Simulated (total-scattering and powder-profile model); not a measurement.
# Distances between atoms in InP: the function G(r)

InP in the cubic space group F4̄3m, a = 5.861 Å. G(r) = 4πr(ρ(r) − ρ₀) was simulated for X-rays from the atoms' positions and thermal motion, cut at Q = 20 Å⁻¹ as a measurement would be.

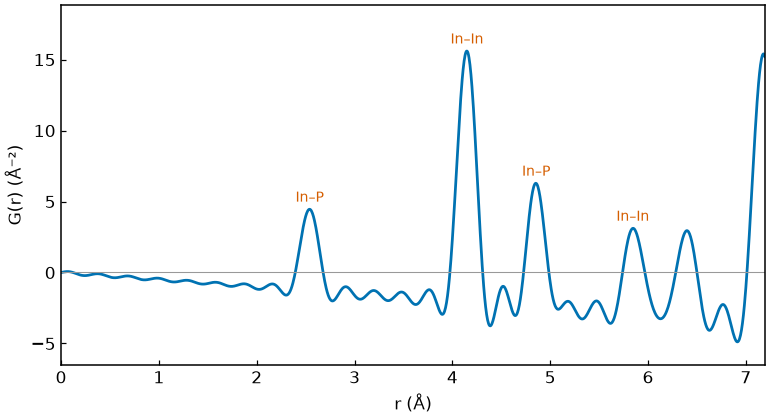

In–P pairs make the first peak, at 2.54 Å. In the structure In has four P neighbours at 2.54 Å. Next come In–In pairs at 4.14 Å and P–P pairs at 4.14 Å. Below the first distance there are no pairs, so G(r) falls along −4πρ₀r, here with ρ₀ = 0.040 atoms/Å³; the ripples on that line and between the peaks come from the cut at Q = 20 Å⁻¹. With X-rays a pair counts by the product of its electrons: In–In weighs 11 times as much as P–P.

| pair | distance (Å) | neighbours per first atom |
| --- | --- | --- |
| In–P | 2.54 | 4 |
| In–In | 4.14 | 12 |
| P–P | 4.14 | 12 |
| In–P | 4.86 | 12 |
| In–In | 5.86 | 6 |
| P–P | 5.86 | 6 |
